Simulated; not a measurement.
# Phonons of cubic BN

BN (space group F4̄3m, No. 216), a = 3.581 Å. The plot shows phonons computed with LDA by density-functional perturbation theory on 4 × 4 × 4 wavevectors (a plane-wave cutoff of 420 eV and 12 × 12 × 12 k-points), at the computed lattice constants.

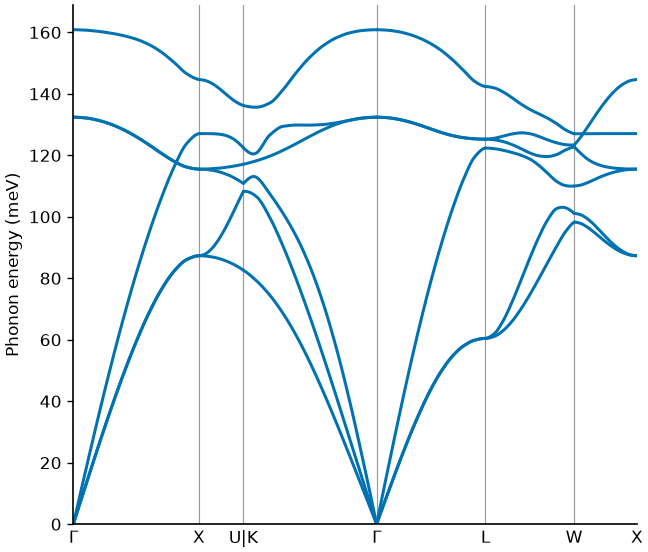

Six branches are drawn, three for each of the two atoms of the primitive cell. On the lines shown the spectrum ends at 160.9 meV, at Γ. Along Γ–X, for example, the two lowest branches coincide: they are the transverse acoustic pair, which reaches 87.3 meV at X. The slopes of the acoustic branches next to Γ give speeds of sound towards X of 11.1 km/s for the two transverse waves and 15.4 km/s for the longitudinal one. Close to Γ the long-range electric field of the longitudinal optical vibrations matters: towards X the highest mode starts at 160.9 meV, while without that field no zone-centre mode would lie above 132.4 meV.

| point | frequencies (meV) |
| --- | --- |
| Γ | 0.0 (3×), 132.4 (2×), 160.9 |
| X | 87.3 (2×), 115.5 (2×), 127.1, 144.7 |
| U, K | 82.6, 108.3, 110.9, 117.1, 122.4, 136.2 |
| L | 60.4 (2×), 122.4, 125.3 (2×), 142.4 |
| W | 98.3, 101.1, 110.0, 122.8, 123.4, 127.0 |

Run time: 24 s on 4 threads of Arm Neoverse V2, shared host (DFPT phonons, LDA, BN, 2 atoms, k-mesh 12×12×12, cutoff 420 eV, q-mesh 4×4×4).
